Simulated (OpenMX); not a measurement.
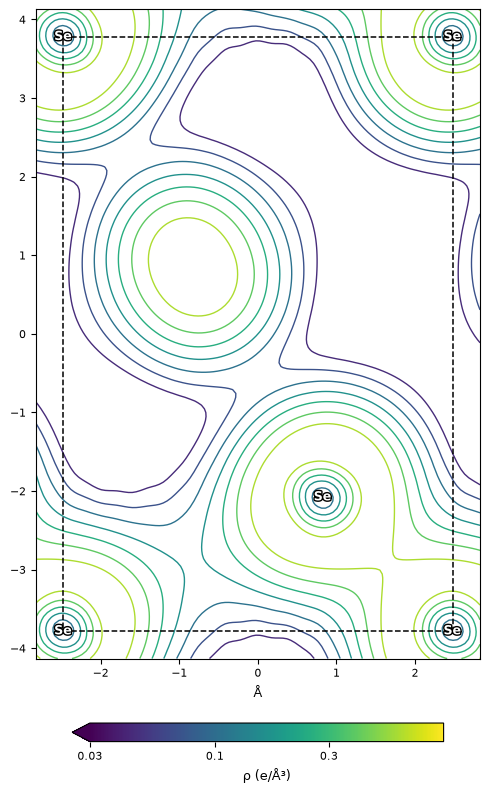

Figure 1: Se. Valence pseudo-density on the (110) plane of the conventional cell.

Space group P3₁21; not relaxed (largest force 0.9 eV/Å).

The calculation used Kohn-Sham DFT of a periodic cell, PBE with D4, OpenMX 2013 PBE set in OpenMX 3.8.5.

What do the fields say about this system?

- Atoms in the plane: Se.
- Atoms just off the plane (Se, 0.7 Å away) can leave unmarked features too.
- Se–Se (2.37 Å): ρ is about 0.61 e/Å³ halfway.
- Between the atoms the lowest density in this plane is 0.01 e/Å³.

Metal or insulator at this level of theory?

It is gapped, with a Kohn–Sham gap of 1.2 eV on the k-point mesh (the band edges may lie off the mesh, which would make the gap smaller).

The OpenMX run behind this (3 atoms in its input) took 3.3 min (wall time) on one thread of Arm Neoverse V2. The host was shared with other jobs, which can slow a run.
